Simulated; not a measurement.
# LiPd: electron bands

A slab with the composition LiPd, 14.4 Å thick, a = 2.767 Å in the plane. The bands below were computed with PBEsol and spin–orbit coupling (a plane-wave cutoff of 420 eV and 18 × 18 × 1 k-points). Zero is the Fermi level.

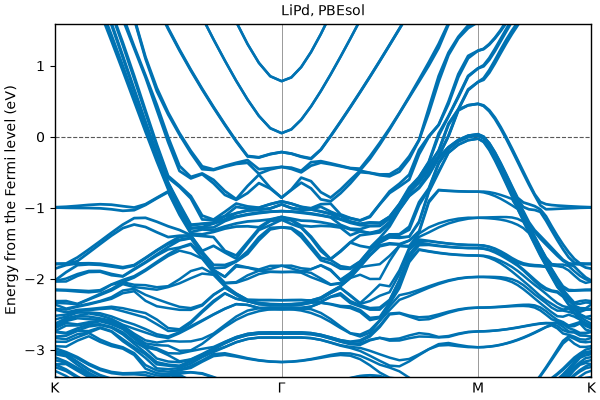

There is no gap: 18 bands pass through the Fermi level on the path. The lowest of them runs from −2.02 eV at K to 0.02 eV at M. Another, higher up, runs from −1.86 eV at K to 0.02 eV at M.

Cost of the run (SCF and bands, PBEsol, spin-orbit, LiPd, 8 atoms, k-mesh 18×18×1, cutoff 420 eV): 4.2 min of wall time on 4 threads of Arm Neoverse V1, shared host.
